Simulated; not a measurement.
# Heat capacity of Ir₂P from its phonons

Ir₂P in the cubic space group Fm3̄m, a = 5.532 Å. The phonons behind the curve were computed with PBEsol by linear response on a 4 × 4 × 4 mesh of wavevectors (a plane-wave cutoff of 420 eV and 16 × 16 × 16 k-points), at the computed lattice constants.

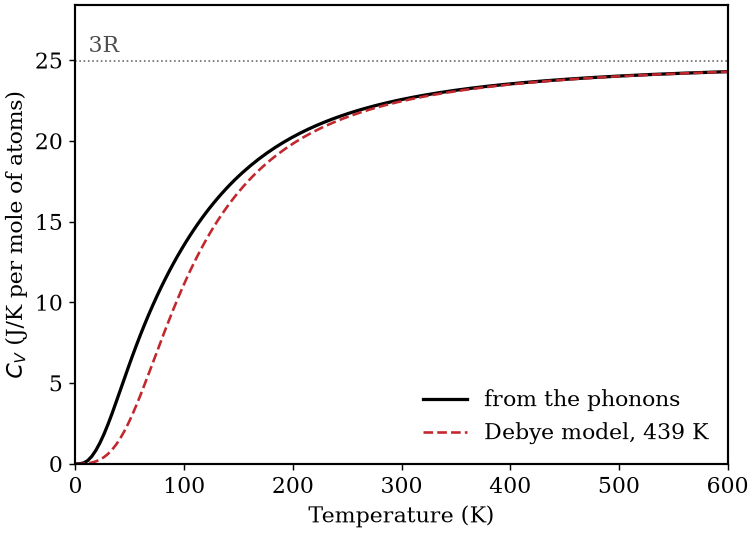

At 300 K the heat capacity is 22.6 J/K per mole of atoms, 90 % of the classical 3R = 24.9. Half of 3R is reached at 91 K and 90 % at 292 K. The highest phonon frequency is 442 cm⁻¹, which corresponds to 637 K: far below that temperature the stiffest modes are hardly excited. The dashed line is a Debye model with 439 K, taken from the second moment of the spectrum. It departs most near 60 K, where it is 3.7 J/K lower than the sum over the computed modes. The calculation is harmonic and at constant volume, so a measured heat capacity at constant pressure lies somewhat higher at high temperature.

Run time: 21 min on 4 threads of Arm Neoverse V2, shared host (DFPT phonons, PBEsol, PIr2, 3 atoms, k-mesh 16×16×16, cutoff 420 eV, q-mesh 4×4×4).
